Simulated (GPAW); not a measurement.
Consider LiAl3 (Pm-3m).

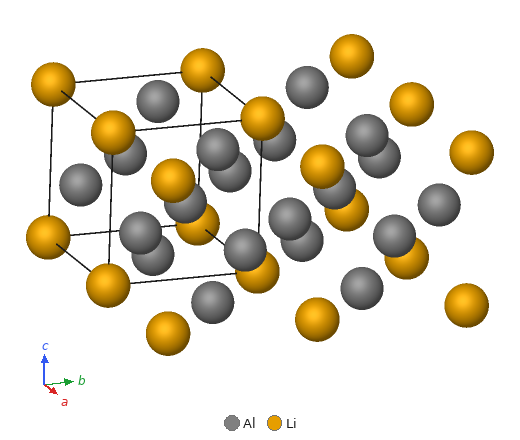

The structure (aluminium grey, lithium orange). 2×2×1 cells are drawn. Some periodic images of atoms are drawn too.

```xyz
4
Lattice="3.9958 0.0000 0.0000 0.0000 3.9958 0.0000 0.0000 0.0000 3.9958" Properties=species:S:1:pos:R:3 pbc="T T T"
Al    0.0000    1.9979    1.9979
Al    1.9979    0.0000    1.9979
Al    1.9979    1.9979    0.0000
Li    0.0000    0.0000    0.0000
```

Absorber: atom 4, with 12 Al at 2.83 Å (cuboctahedral, site symmetry m-3m). Method: GPAW, LDA, excited-electron core hole (neutral cell), 16-atom cell with 6.9 Å between holes, 6×6×6 k points, dipole transitions, Gaussian full width 0.9 eV up to 4 eV, rising linearly to 3.5 eV at 25 eV.

**Question.** Predict the near-edge structure at the Li K edge.

Main maxima up to 24 eV above the zero (height): 2.2 eV (1.30), 4.0 eV (1.20), 6.6 eV (1.58) and 12.9 eV (1.16). A K edge sees empty p states on the absorber. The total-energy difference is 56.87 eV. One term is added: -3.34 eV, since the hole is spin-paired here and a spin-polarised one costs that much less in the free atom (computed apart). The photon energy is then 53.53 eV. The tabulated edge of the element is 54.7 eV. The functional leaves an error in such absolute values: in the free atom LDA prices this hole 1.0 eV below PBE (computed apart), and PBE is itself good to a few eV.

The Li K spectrum (energy from the lowest empty level; intensity scaled to a mean of 1 over the first 20 eV):

| E (eV) | intensity |
| --- | --- |
| -2.0 | 0.00 |
| -0.5 | 0.05 |
| 1.0 | 0.79 |
| 2.5 | 1.19 |
| 4.0 | 1.20 |
| 5.5 | 1.16 |
| 7.0 | 1.56 |
| 8.5 | 1.29 |
| 10.0 | 0.95 |
| 11.5 | 0.97 |
| 13.0 | 1.16 |
| 14.5 | 1.02 |
| 16.0 | 0.98 |
| 17.5 | 0.71 |
| 19.0 | 0.49 |
| 20.5 | 0.36 |
| 22.0 | 0.29 |
| 23.5 | 0.29 |
| 25.0 | 0.30 |
| 26.5 | 0.31 |
| 28.0 | 0.32 |
| 29.5 | 0.39 |

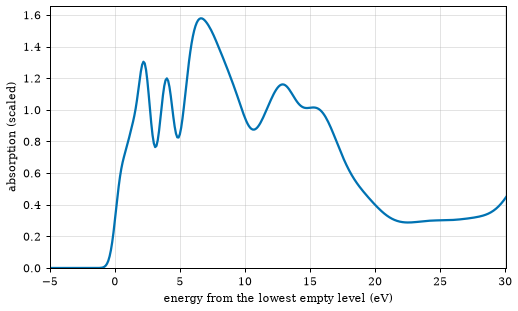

The Li K edge.

The structure is a computed Materials Project entry and may be a hypothetical form.

What the underlying runs cost (GPAW, LDA, LiAl3, cutoff 500 eV), all on 4 MPI ranks of Arm Neoverse V2, shared host:

| run | atoms | k-mesh | spectrum's k-mesh | empty bands | core hole | wall time |
| --- | --- | --- | --- | --- | --- | --- |
| SCF | 4 | 6×6×6 | – | – | – | 3.3 s |
| core-level spectrum | 16 | 5×5×5 | 6×6×6 | 154 | XCH | 2.3 min |

[Banner, clock and machine lines of the logs are left out without a mark of their own.]

[Logs are printed without paths, hosts, clocks, repeated set-up lines and the standing remarks that a program may print on its own settings, such as how far it seeks lower states.]

[Hosts, paths, dates, database ids (printed as entryN), source tags and the programs' standing remarks are cut or masked in the printed files.]

[Lists of maxima count a maximum above −3 eV only where it reaches 4 % of the highest in the window and stands out from its surroundings by 2 % of it (1.5 % where it reaches 55 %); shoulders and weaker maxima are passed over, and of the rest the first, up to two pre-edge ones and the few strongest are named.]
